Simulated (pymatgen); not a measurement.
# Ba₃Cr₂S₆ seen with X-rays and with neutrons

Ba₃Cr₂S₆ in the trigonal space group R3̄c, a = 11.937 Å and c = 12.933 Å (computed by DFT). Both patterns were computed from this one structure by kinematic theory, for Co Kα radiation (1.7903 Å) and neutrons of 1.5402 Å (nuclear scattering alone). The axis Q = 4π sin θ/λ doesn’t depend on the wavelength, so lines of the same planes stand at the same place.

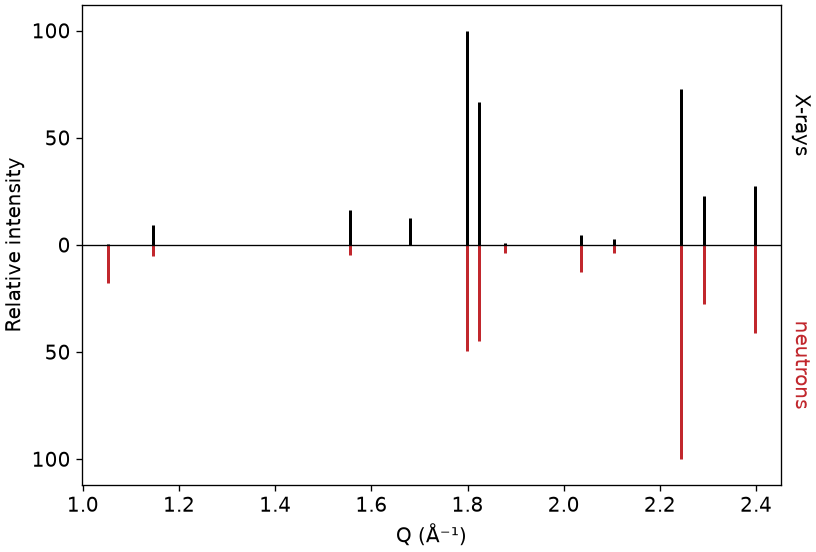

In the range that both cover, (113) (d = 3.495 Å) is the strongest line with X-rays and (131) (d = 2.799 Å) with neutrons. (131) goes from 73 % with X-rays to 100 % with neutrons. (113) goes from 100 % with X-rays to 49 % with neutrons. X-rays scatter from electrons, so Ba with 56 of them outweighs S with 16, and the atoms' scattering falls off towards high Q. Neutrons scatter from nuclei, without such a fall-off, and with scattering lengths that have nothing to do with the number of electrons: 5.1 fm for Ba, 3.6 fm for Cr and 2.8 fm for S. The X-ray pattern was computed with B factors of 0.2 to 0.4 Å², the neutron pattern with B factors of 0.3 to 0.4 Å². Both patterns are scaled to their strongest line in the range shown; lines under about 0.5 % are missing. Whether Ba₃Cr₂S₆ takes this structure at room conditions isn't tested here.

Run times and hardware (pymatgen, Ba3Cr2S6), all on 1 thread of Arm Neoverse V2, shared host:

| run | wall time |
| --- | --- |
| X-ray powder pattern | 1.3 s |
| neutron powder pattern | 1.3 s |
